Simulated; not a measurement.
# WC (Qusongite, P-6m2): phonons up a ladder of methods, part 3 of 3

Wanted: the same phonon run on WC (Qusongite, P-6m2) at several levels of theory.

DFT PBEsol, scalar-relativistic, plane waves, PAW (the session's first sound run).

So far, highest optical mode at the zone centre (no LO-TO term) (cm⁻¹): step 4 (phonons at this level, cutoff 420 eV, spin none, PBEsol, PAW) 616; step 6 (LDA, PAW, cell volume -1.6 %) 627; step 8 (PBE, PAW, cell volume +2.3 %) 598.

## 10. Phonons at this level, cutoff 420 eV, spin none (run 4)

Level of this step: DFT PBE+D3(BJ), scalar-relativistic, plane waves, PAW.

Phonons at this level's own cell.

The input, input.yaml:

```yaml
crystal:
  lattice:
    - [2.9019116564, 0.0, 0.0]
    - [-1.4509558282, 2.513129214, 0.0]
    - [0.0, 0.0, 2.8328288076]
  atoms:
    - { symbol: W, position: [0.0, 0.0, 0.0] }
    - { symbol: C, position: [0.6666666667, 0.3333333333, 0.5] }
kpoints:
  mp_grid: { grid: [18, 18, 16] }
hamiltonian:
  xc: pbe
  dispersion: d3bj
scf:
  occupations: { method: methfessel_paxton, width: 0.2 }
output:
  eigenvalues: true
phonons:
  method: dfpt
```

Run with:

```bash
> dft run input.yaml --threads 4 --pin off --max-ram 16384MiB --backend cpu --events-out ev --progress --plain --runs-dir out
```

Numbers of over 12 decimals in the logs are rounded to 6 here.

Output:

```text
[...]
Crystal: 2 atoms, lattice volume = 20.659 Å³
Basis set: ecut = 420 eV, 405 PW (Γ), exchange–correlation on 40×40×40 points (8 copies of the dense FFT grid, shifted against one another)
Bands: 13, of which v1, the nominal top of the filled ones, is band 9 counted from 1 (8 counted from 0)
Symmetry: 12 space group operations
k-points: 819 of 5184 (irreducible under 4 space group operations, time reversal used)
[...]
ASR residual: 2.524e-5 → 0.000e0 eV/Å²; symmetrization residual: 3.776e-6 eV/Å²
  pairwise dispersion correction: d3bj (s6 = 1.0, s8 = 0.7875, a1 = 0.4289, a2_bohr = 4.4407), with the weights of each atom's references fixed at the reference crystal's, and the forces and stress that the weights' published response gives there kept as a pressure on the atom's counted neighbours (hamiltonian.dispersion)
  ASR residual per site (eV/Å²): 2.52e-5 1.24e-5
  Γ frequencies (cm⁻¹): 0.00 0.00 0.00 591.36 615.63 615.63
[...]
[key lines of the parts left out:]
SCF converged after 8 iterations
Free energy (F): -10636.978167 eV
Fermi energy:    20.690737 eV
```

It took 26 s on 4 threads of Arm Neoverse V1, shared host; peak memory 0.89 GiB.

The highest optical mode at the zone centre (no LO-TO term) is 615.6 cm⁻¹, -0.8 cm⁻¹ against the base run, at a volume +0.4 % from the base. Acoustic zeros apart, the lowest mode solved is real, 591 cm⁻¹.

## 11. Relaxation at the next level, cutoff 500 eV, spin none

The meta-GGA r2SCAN uses the kinetic energy density and often gives cells nearer experiment than a GGA. The cell is relaxed at this level first, starting from the base cell; the level goes from PBEsol, PAW to r2SCAN, PAW, with a cutoff of 500 eV.

This step: DFT r2SCAN, scalar-relativistic, plane waves, PAW.

The input, input.yaml:

```yaml
crystal:
  lattice:
    - [2.898410198, 0.0, 0.0]
    - [-1.449205099, 2.5100968621, 0.0]
    - [0.0, 0.0, 2.8277797076]
  atoms:
    - { symbol: W, position: [0.0, 0.0, 0.0] }
    - { symbol: C, position: [0.6666666667, 0.3333333333, 0.5] }
kpoints:
  mp_grid: { grid: [18, 18, 16] }
hamiltonian:
  xc: r2scan
scf:
  occupations: { method: methfessel_paxton, width: 0.2 }
output:
  forces: true
  stress: true
  eigenvalues: true
relax:
  adjacent_minimum: "off"
  f_tol: 0.001
  max_steps: 60
  cell: { stress_tol: 0.01 }
```

Output:

```text
[...]
Crystal: 2 atoms, lattice volume = 20.573 Å³
Basis set: ecut = 500 eV, 527 PW (Γ), exchange–correlation on 96×96×96 points (64 copies of the dense FFT grid, shifted against one another)
Bands: 13, of which v1, the nominal top of the filled ones, is band 9 counted from 1 (8 counted from 0)
Symmetry: 12 space group operations
[...]
k-points: 333 of 5184 (time reversal used)
[...]
k-point 332: bands = [... 5 lower, 12.9811, 14.7584, 18.6658, 19.6607, 24.9316, 26.9978, 28.2677, 30.1310]
--- Relaxed structure (4 steps of the walk, 4 accepted, 1 SCFs on fresh bases) ---
[...]
cell:  # Å, volume = 20.8302 Å³
    - [2.912055, 0, 0]
    - [-1.456027, 2.521913, 3.598848023010101e-19]
    - [0, 4.0543253784157457e-19, 2.836379]
  atoms:
    - { symbol: W, position: [-3.700743415524895e-17, 0, 0] }
    - { symbol: C, position: [0.666667, 0.333333, 0.5] }
[key lines of the parts left out:]
SCF converged after 6 iterations
Free energy (F): -10649.322739 eV
Fermi energy:    20.378233 eV
P = ⅓ Tr σ = -0.0022 GPa (-0.022 kbar)
```

Run time: 27 s. Hardware: 4 threads; peak memory 0.52 GiB.

The steps of the relaxation:

| step | energy less that of the first step (eV) | largest force component (eV/Å) | pressure (GPa) | volume (Å³) |
| --- | --- | --- | --- | --- |
| 1 | 0.0000 | 0.0000 | 5.08 | 20.57 |
| 2 | -0.0008 | 0.0000 | -2.82 | 21.00 |
| 3 | -0.0039 | 0.0000 | -0.19 | 20.84 |
| 4 | -0.0039 | 0.0000 | 0.00 | 20.83 |
| 5* | -0.0041 | 0.0000 | 0.00 | 20.83 |

Relaxation steps marked * repeat the geometry before them on a plane-wave basis chosen anew for their cell, so energy and pressure can jump there.

The run keeps the 12 symmetry operations that it works with, so distortions that break them were not tested.

| conventional cell, symmetrised | before | after | change |
| --- | --- | --- | --- |
| a (Å) | 2.898 | 2.912 | +0.5 % |
| b (Å) | 2.898 | 2.912 | +0.5 % |
| c (Å) | 2.828 | 2.836 | +0.3 % |
| volume (Å³/atom) | 10.29 | 10.42 | +1.3 % |

Final coordinates:

```cif
data_structure
_symmetry_space_group_name_H-M 'P 1'
_symmetry_Int_Tables_number 1
_cell_length_a 2.9121
_cell_length_b 2.9121
_cell_length_c 2.8364
_cell_angle_alpha 90.000
_cell_angle_beta 90.000
_cell_angle_gamma 120.000
_cell_volume 20.83
loop_
_atom_site_label
_atom_site_type_symbol
_atom_site_fract_x
_atom_site_fract_y
_atom_site_fract_z
_atom_site_occupancy
W1 W 0.00000 0.00000 0.00000 1
C2 C 0.66667 0.33333 0.50000 1
```

The volume is 10.42 Å³/atom, +1.3 % against the base level.

The cell grew by 1.3 % in volume.

## 12. Phonons at this level, cutoff 500 eV, spin none

Phonons at this level's own cell.

input.yaml, the sections that differ from step 11:

```yaml
crystal:
  lattice:
    - [2.9120546767, 0.0, 0.0]
    - [-1.4560273383, 2.5219133272, 0.0]
    - [0.0, 0.0, 2.8363785971]
  atoms:
    - { symbol: W, position: [0.0, 0.0, 0.0] }
    - { symbol: C, position: [0.6666666667, 0.3333333333, 0.5] }
output:
  eigenvalues: true
phonons:
  method: dfpt
# kpoints, hamiltonian, scf: as in step 11
# relax: removed
```

Output:

```text
[...]
Crystal: 2 atoms, lattice volume = 20.830 Å³
Basis set: ecut = 500 eV, 539 PW (Γ), exchange–correlation on 120×120×120 points (125 copies of the dense FFT grid, shifted against one another)
Bands: 13, of which v1, the nominal top of the filled ones, is band 9 counted from 1 (8 counted from 0)
Symmetry: 12 space group operations
k-points: 1379 of 5184 (irreducible under 2 space group operations, time reversal used)
[...]
k-point 2: bands = [... 5 lower, 15.6676, 17.0767, 17.0767, 20.5108, 22.6635, 22.6635, 26.8593, 26.8593]
  k-point 1378: bands = [... 5 lower, 13.6176, 16.2856, 16.9748, 19.7421, 21.8020, 23.4446, 25.3643, 28.9787]
[...]
ASR residual: 2.200e-4 → 0.000e0 eV/Å²; symmetrization residual: 3.850e-6 eV/Å²
  ASR residual per site (eV/Å²): 1.02e-4 2.20e-4
  Γ frequencies (cm⁻¹): 0.00 0.00 0.00 569.22 614.60 614.60
[...]
[key lines of the parts left out:]
SCF converged after 9 iterations
Free energy (F): -10649.322739 eV
Fermi energy:    20.378235 eV
```

Run time: 2.9 min. Hardware: 4 threads; peak memory 1.7 GiB.

Patterns of degenerate modes are one choice out of their space. The modes at Γ (shares of kinetic energy by element, %):

| mode | frequency (cm⁻¹) | symmetry | W % | C % |
| --- | --- | --- | --- | --- |
| 1 | 0.0 | acoustic | 94 | 6 |
| 2 | 0.0 | acoustic | 94 | 6 |
| 3 | 0.0 | acoustic | 94 | 6 |
| 4 | 569.2 | A2'' | 6 | 94 |
| 5 | 614.6 | E' | 6 | 94 |
| 6 | 614.6 | E' | 6 | 94 |

The highest optical mode at the zone centre (no LO-TO term) is 614.6 cm⁻¹, -1.8 cm⁻¹ against the base run, at a volume +1.3 % from the base. Acoustic zeros apart, the lowest mode solved is real, 569 cm⁻¹.

## 13. Relaxation at the next level, cutoff 420 eV, spin spin-orbit

PBE is the common GGA; it tends to give cells a little large. Spin-orbit coupling is switched on, since it can soften modes where heavy elements set the states near the gap or the Fermi level. The cell is relaxed at this level first, starting from the base cell; the level goes from PBEsol, PAW to PBE+SOC, PAW. More than one thing changes, so a shift can't be laid on one alone.

This step: DFT PBE, spin-orbit coupling, plane waves, PAW.

The input, input.yaml:

```yaml
crystal:
  lattice:
    - [2.898410198, 0.0, 0.0]
    - [-1.449205099, 2.5100968621, 0.0]
    - [0.0, 0.0, 2.8277797076]
  atoms:
    - { symbol: W, position: [0.0, 0.0, 0.0] }
    - { symbol: C, position: [0.6666666667, 0.3333333333, 0.5] }
kpoints:
  mp_grid: { grid: [18, 18, 16] }
hamiltonian:
  xc: pbe
  pseudopotentials: { kind: paw_fr }
scf:
  occupations: { method: methfessel_paxton, width: 0.2 }
output:
  forces: true
  stress: true
  eigenvalues: true
magnetization:
  noncollinear: true
  spin_orbit: true
relax:
  adjacent_minimum: "off"
  f_tol: 0.001
  max_steps: 60
  cell: { stress_tol: 0.01 }
```

Output:

```text
[...]
non-collinear run that drives no moment, with spin-orbit: no starting moment large enough to seed its density (crystal.atoms[].spin), no starting occupations that ask for one, no magnetisation constraint and no magnetic field, so the semilocal B_xc is pinned to zero
Crystal: 2 atoms, lattice volume = 20.573 Å³
[...]
--- Relaxed structure (6 steps of the walk, 6 accepted, 2 SCFs on fresh bases) ---
[...]
cell:  # Å, volume = 21.0305 Å³
    - [2.920838, 0, 0]
    - [-1.460419, 2.529520, 6.661266870014371e-19]
    - [0, 7.504330038619001e-19, 2.846455]
  atoms:
    - { symbol: W, position: [-3.7007434155248937e-17, 0, 0] }
    - { symbol: C, position: [0.666667, 0.333333, 0.500000] }
[key lines of the parts left out:]
SCF converged after 6 iterations
Magnetization: |M| = 0.0000 μB,  M = (+0.0000, +0.0000, +0.0000) μB
Free energy (F): -10660.680050 eV
Fermi energy:    20.284260 eV
P = ⅓ Tr σ = 0.0009 GPa (0.009 kbar)
```

Elapsed: 83 s, on 4 threads; peak memory 0.69 GiB; 5.4 min of CPU time.

The volume is 10.52 Å³/atom, +2.2 % against the base level.

## 14. Phonons at this level, cutoff 420 eV, spin spin-orbit

Phonons at this level's own cell.

input.yaml, the sections that differ from step 13:

```yaml
crystal:
  lattice:
    - [2.9208376107, 0.0, 0.0]
    - [-1.4604188053, 2.5295195712, 0.0]
    - [0.0, 0.0, 2.8464546194]
  atoms:
    - { symbol: W, position: [0.0, 0.0, 0.0] }
    - { symbol: C, position: [0.6666666667, 0.3333333333, 0.5] }
output:
  eigenvalues: true
phonons:
  method: dfpt
# kpoints, hamiltonian, scf, magnetization: as in step 13
# relax: removed
```

Output:

```text
[...]
Crystal: 2 atoms, lattice volume = 21.031 Å³
Basis set: ecut = 420 eV, 405 PW (Γ), exchange–correlation on 40×40×40 points (8 copies of the dense FFT grid, shifted against one another)
Bands: 26, of which v1, the nominal top of the filled ones, is band 18 counted from 1 (17 counted from 0)
Symmetry: 12 space group operations + 12 with time reversal
[...]
k-point 2: bands = [... 14 lower, 17.3006, 17.3006, 20.3541, 20.3541, 22.3115, 22.3154, 22.3154, 22.7640, ... 4 higher]
  k-point 818: bands = [... 14 lower, 18.0785, 18.2784, 19.0065, 19.1850, 25.0743, 25.1705, 25.3882, 25.8166, ... 4 higher]
[...]
ASR residual: 1.137e-4 → 0.000e0 eV/Å²; symmetrization residual: 2.515e-6 eV/Å²
  ASR residual per site (eV/Å²): 1.14e-4 6.08e-5
  Γ frequencies (cm⁻¹): 0.00 0.00 0.00 567.86 600.46 600.46
[...]
[key lines of the parts left out:]
SCF converged after 9 iterations
Magnetization: |M| = 0.0000 μB,  M = (+0.0000, +0.0000, +0.0000) μB
Free energy (F): -10660.680050 eV
Fermi energy:    20.284261 eV
```

It took 2 min on 4 threads; peak memory 2.6 GiB; 7.6 min of CPU time.

The highest optical mode at the zone centre (no LO-TO term) is 600.5 cm⁻¹, -15.9 cm⁻¹ against the base run, at a volume +2.2 % from the base. Acoustic zeros apart, the lowest mode solved is real, 568 cm⁻¹.

## 15. Side by side

Times are for 4 threads of Arm Neoverse V1, shared host. Results by setting:

| no. | level | highest optical mode at the zone centre (no LO-TO term) (cm⁻¹) | volume per atom (Å³) | lowest optical zone-centre mode (cm⁻¹) | time | memory (GiB) |
| --- | --- | --- | --- | --- | --- | --- |
| 1 | PBEsol, PAW | 616.4 | 10.29 | 592.1 | 25 s | 0.89 |
| 2 | LDA, PAW | 626.9 | 10.13 | 601.4 | 25 s | 0.87 |
| 3 | PBE, PAW | 597.8 | 10.52 | 567.2 | 26 s | 0.90 |
| 4 | PBE+D3(BJ), PAW | 615.6 | 10.33 | 591.4 | 26 s | 0.89 |
| 5 | r2SCAN, PAW | 614.6 | 10.42 | 569.2 | 2.9 min | 1.7 |
| 6 | PBE+SOC, PAW | 600.5 | 10.52 | 567.9 | 2 min | 2.6 |

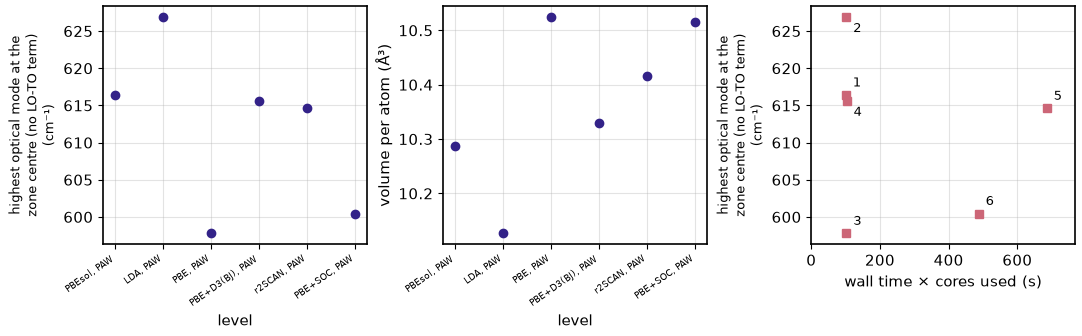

The series as plots; the last panel sets the first result against cost, with the runs numbered as in the table.

## 16. The ladder

All rungs together, with their cost.

Cost is the CPU time of the rung's last relaxation and its phonon run. Ladder, by row:

| level | volume (Å³/atom) | gap on mesh (eV) | highest optical mode at Γ (cm⁻¹) | lowest solved mode, acoustic zeros apart (cm⁻¹) | highest frequency (cm⁻¹) | zero-point energy (eV/cell) | mean ε∞ | core-minutes |
| --- | --- | --- | --- | --- | --- | --- | --- | --- |
| PBEsol, PAW | 10.29 | 0 | 616.4 | 592.1 | – | – | – | 1.9 |
| LDA, PAW | 10.13 | 0 | 626.9 | 601.4 | – | – | – | 2.9 |
| PBE, PAW | 10.53 | 0 | 597.8 | 567.2 | – | – | – | 2.9 |
| PBE+D3(BJ), PAW | 10.33 | 0 | 615.6 | 591.4 | – | – | – | 2.6 |
| r2SCAN, PAW | 10.41 | 0 | 614.6 | 569.2 | – | – | – | 12.9 |
| PBE+SOC, PAW | 10.52 | 0 | 600.5 | 567.9 | – | – | – | 13 |

## 17. Summary of results

```yaml
highest_optical_mode_at_the_zone_centre_no_lo_to_term_pbesol_paw: 616 cm⁻¹
highest_optical_mode_at_the_zone_centre_no_lo_to_term_lda_paw: 627 cm⁻¹
highest_optical_mode_at_the_zone_centre_no_lo_to_term_pbe_paw: 598 cm⁻¹
highest_optical_mode_at_the_zone_centre_no_lo_to_term_pbe_d3_bj_paw: 616 cm⁻¹
highest_optical_mode_at_the_zone_centre_no_lo_to_term_r2scan_paw: 615 cm⁻¹
highest_optical_mode_at_the_zone_centre_no_lo_to_term_pbe_soc_paw: 600 cm⁻¹
```

By the CPU time of the phonon run, the cheapest rung within 2 % of the dearest one (r2SCAN, PAW, 615 cm⁻¹) in this frequency is PBEsol, PAW (616 cm⁻¹). Cost alone does not say which rung is right; that takes a measurement or a higher method. Across the rungs the highest optical mode at the zone centre (no LO-TO term) spans 598 cm⁻¹ (PBE, PAW) to 627 cm⁻¹ (LDA, PAW), a spread of 4.7 % of the base value, while the cell spans 10.13 (LDA, PAW) to 10.52 Å³/atom (PBE, PAW). Rung by rung, a larger cell goes with a softer mode, which suggests that volume drives much of the spread. The phonon runs cost from 94 s (PBEsol, PAW) to 11 min (r2SCAN, PAW) of CPU time. The lowest optical mode at Γ spans 567 cm⁻¹ (PBE, PAW) to 601 cm⁻¹ (LDA, PAW). With no gap, or one that is small against the smearing, the frequencies hang on the k mesh and the smearing, most of all near Kohn anomalies. In the phonons the program treats the change of the C6 weights of the dispersion term with coordination only in part. These are harmonic frequencies at zero temperature: anharmonic shifts, linewidths and thermal expansion are left out.

[Logs are printed without paths, hosts, clocks, repeated set-up lines and the standing remarks that a program may print on its own settings, such as how far it seeks lower states.]

[Hosts, paths, dates, database ids (printed as entryN), source tags and the programs' standing remarks are cut or masked in the printed files.]
